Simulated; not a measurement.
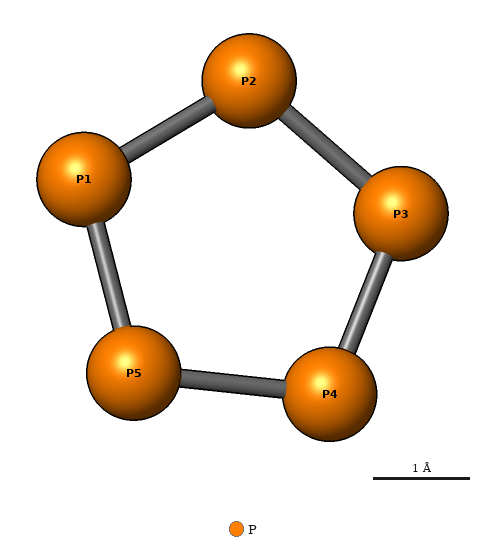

Fig. 1: The structure (ball-and-stick view, seen at a tilt; atoms are numbered from 1 in the order of the input).

**P$_{5}$ (charge −1): single-point calculation**

P$_{5}$, charge −1, computed with RKS PBE0-D4/def2-TZVPD.

The geometry comes from this level: PBE0-D4/def2-SVPD.

### Input
```yaml
crystal:
  periodic: [false, false, false]
  atoms:
    - {symbol: P, position_ang: [0.305707, -0.822389, -1.559856]}
    - {symbol: P, position_ang: [1.351140, -1.148320, 0.236170]}
    - {symbol: P, position_ang: [0.529581, 0.112399, 1.705877]}
    - {symbol: P, position_ang: [-1.024066, 1.218005, 0.817851]}
    - {symbol: P, position_ang: [-1.162361, 0.640304, -1.200043]}
basis:
  gaussian: {orbitals: def2-TZVPD, initial_orbitals: start.molden}
total_charge: -1
hamiltonian: {xc: pbe0, dispersion: d4}
scf: {omitted_lower_state_checks: [starts]}
output: {orbitals: {seedname: orbitals}}
```

Run as:
```bash
dft run in.yaml --threads 4 --pin off --events-out ev --progress --plain --max-ram 3916MiB
```

### The program's output
```
Functional definition: PBE0
  name "PBE0"
  cite "Adamo & Barone, J. Chem. Phys. 110, 6158 (1999) doi:10.1063/1.478522"
  cite "Perdew, Burke & Ernzerhof, Phys. Rev. Lett. 77, 3865 (1996) doi:10.1103/PhysRevLett.77.3865"
  parent pbe
  parameter a = 0.25
  parameter kappa = 0.804
  parameter beta = 0.06672455060314922
  exchange = (1 - a)*pbe_x(kappa = kappa, mu = beta*pi^2/3) + a*exact_x
  correlation = pbe_c(beta = beta)
these checks for a lower state are left out or cut short: starts
1460 factors; their error is unknown
mean field evaluation 1: about -46427.8241 eV, gradient 1.6e2 eV
mean field evaluation 2: about -46431.1054 eV, gradient 4.9e0 eV
mean field evaluation 4: about -46431.4150 eV, gradient 2.6e-1 eV
mean field evaluation 8: about -46431.4152 eV, gradient 2.4e-5 eV
mean field -46431.41522894 eV, -1706.3230373199 hartree, gradient 2.4e-5 eV, S^2 0.000000; 0 other end points of the search recorded, 0 dependent functions left out
reference -46431.41525696 eV, -1706.3230383496 hartree; 38, 38 occupied and 177, 177 virtual orbitals, 1460 factors
Total energy: -46431.78282034 eV, -1706.3365460549 hartree
Checks for a lower state left out: starts
```

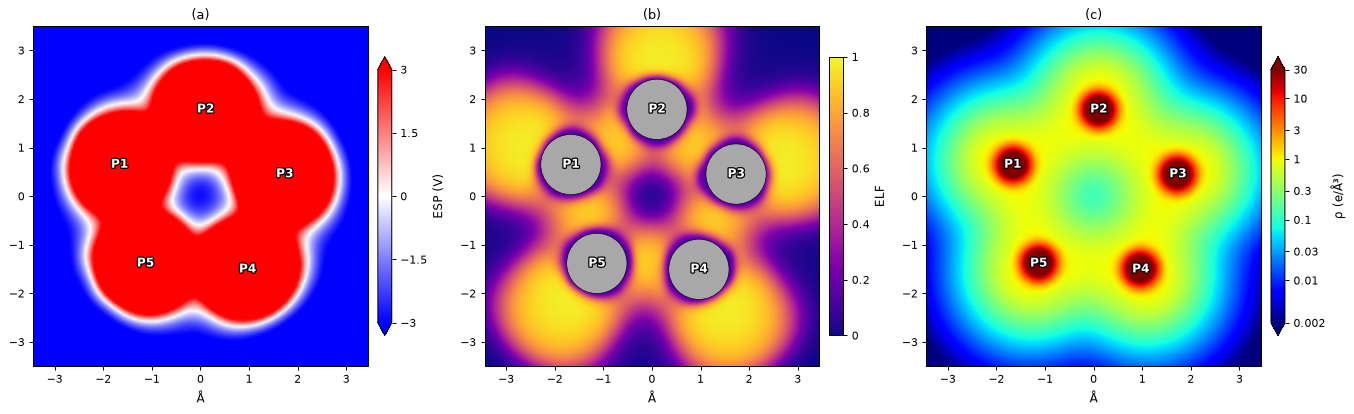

Fig. 2: (a) electrostatic potential; (b) electron localisation function; (c) electron density on the molecular plane. Grey discs, where drawn, cover atomic cores.

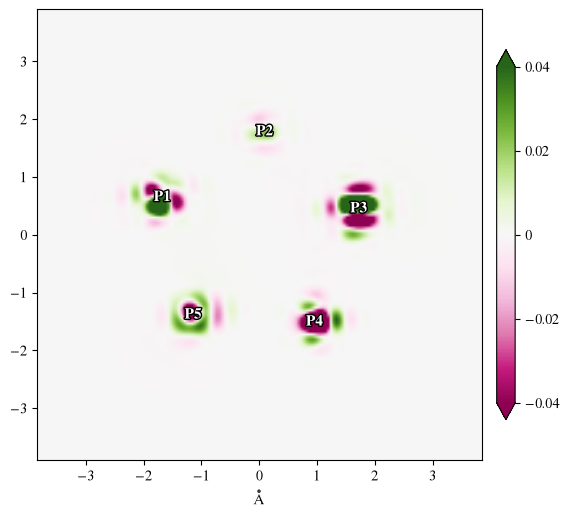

Fig. 3: The HOMO on the molecular plane (values in Å⁻³ᐟ²; the overall sign is arbitrary). Its energy is −2.49 eV.

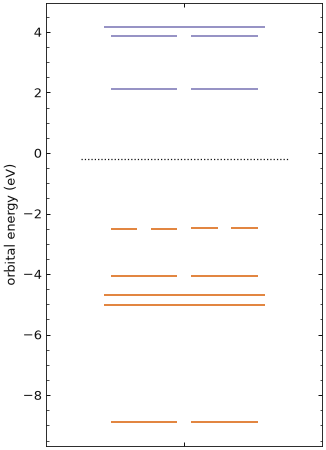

Fig. 4: Orbital energies near the frontier; the dotted line parts filled from empty levels, and levels within 0.02 eV of each other stand side by side. Highest filled −2.49 eV, lowest empty 2.11 eV, 4.60 eV apart.

### Summary

```json
{"quantity": "outcome", "value": "converged"}
{"quantity": "total energy", "value": "−46431.7828 eV"}
{"quantity": "mean-field energy", "value": "−46431.4153 eV"}
{"quantity": "dispersion energy", "value": "−0.3676 eV"}
{"quantity": "SCF solution under orbital rotations", "value": "stable"}
{"quantity": "HOMO", "value": "−2.49 eV"}
{"quantity": "LUMO", "value": "2.11 eV"}
{"quantity": "hardware", "value": "4 threads of Arm Neoverse V1, 95 GiB of memory available, shared host"}
{"quantity": "wall time", "value": "4.3 s (CPU time 16 s)"}
{"quantity": "peak memory", "value": "0.71 GiB"}
```
